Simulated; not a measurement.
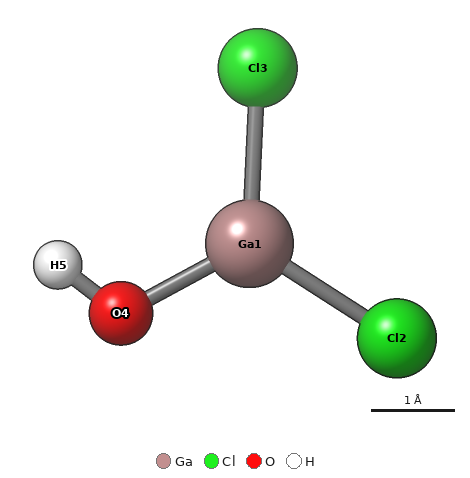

*The structure as given in the input (ball-and-stick view, seen on its broad side; atoms are numbered from 1 in the order of the input). Sticks mark near contacts.*

Bond lengths as drawn: Cl–Ga 2.12 to 2.13 Å, Ga–O 1.76 Å and H–O 0.96 Å.

Single-point calculation of GaHCl2O

System: GaHCl2O (GaCl2(OH)).
Method: RKS PBE0-D4/def2-SVP.

The geometry comes from this level: PBE0-D4/def2-SVP.

## Output
```
Functional definition: PBE0
  name "PBE0"
  cite "Adamo & Barone, J. Chem. Phys. 110, 6158 (1999) doi:10.1063/1.478522"
  cite "Perdew, Burke & Ernzerhof, Phys. Rev. Lett. 77, 3865 (1996) doi:10.1103/PhysRevLett.77.3865"
  parent pbe
  parameter a = 0.25
  parameter kappa = 0.804
  parameter beta = 0.06672455060314922
  exchange = (1 - a)*pbe_x(kappa = kappa, mu = beta*pi^2/3) + a*exact_x
  correlation = pbe_c(beta = beta)
816 factors; integrals over basis functions are off by at most 1.0e-3 eV
mean field evaluation 1: about -79456.9969 eV, gradient 4.2e-1 eV
mean field evaluation 2: about -79457.0529 eV, gradient 4.0e-4 eV
mean field evaluation 4: about -79457.0529 eV, gradient 9.0e-6 eV
mean field evaluation 8: about -79456.9118 eV, gradient 7.0e0 eV
mean field evaluation 16: about -79457.0529 eV, gradient 3.1e-3 eV
mean field -79457.05291659 eV, -2919.9928367598 hartree, gradient 9.0e-6 eV, S^2 0.000000; 1 other end points of the search recorded, 0 dependent functions left out
reference -79457.05294219 eV, -2919.9928377005 hartree; 37, 37 occupied and 50, 50 virtual orbitals, 816 factors
Total energy: -79457.16902755 eV, -2919.9971037590 hartree
```

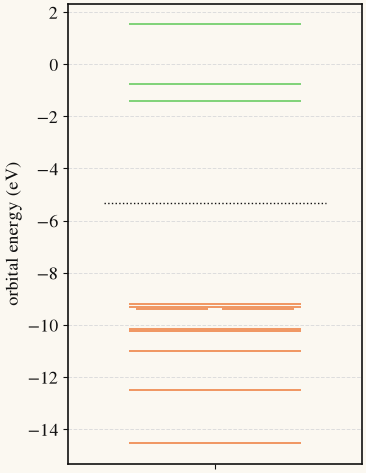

*Orbital energies near the frontier; the dotted line parts filled from empty levels, and levels within 0.02 eV of each other stand side by side.*

Highest filled −9.21 eV, lowest empty −1.43 eV, 7.78 eV apart.

This output came from the following input.

## The input
```yaml
crystal:
  periodic: [false, false, false]
  atoms:
    - {symbol: Ga, position_ang: [0.304152, 0.250129, -0.057222]}
    - {symbol: Cl, position_ang: [2.410598, 0.360316, -0.258017]}
    - {symbol: Cl, position_ang: [-0.879621, 2.019036, -0.162996]}
    - {symbol: O, position_ang: [-0.437622, -1.329807, 0.197914]}
    - {symbol: H, position_ang: [-1.397507, -1.299695, 0.280321]}
basis:
  gaussian: {orbitals: def2-SVP, initial_orbitals: start.molden}
hamiltonian: {xc: pbe0, dispersion: d4}
output: {orbitals: {seedname: orbitals}}
```

Run as:
```bash
dft run in.yaml --threads 4 --pin off --events-out ev --progress --plain --max-ram 3916MiB
```

## Results in brief

```csv
quantity,value
outcome,converged
total energy,−79457.1690 eV
mean-field energy,−79457.0529 eV
dispersion energy,−0.1161 eV
SCF solution under orbital rotations,stable
HOMO,−9.21 eV
LUMO,−1.43 eV
hardware,"4 threads of Arm Neoverse V1, 23 GiB of memory available, shared host"
wall time,1 s (CPU time 3.5 s)
peak memory,0.16 GiB
```
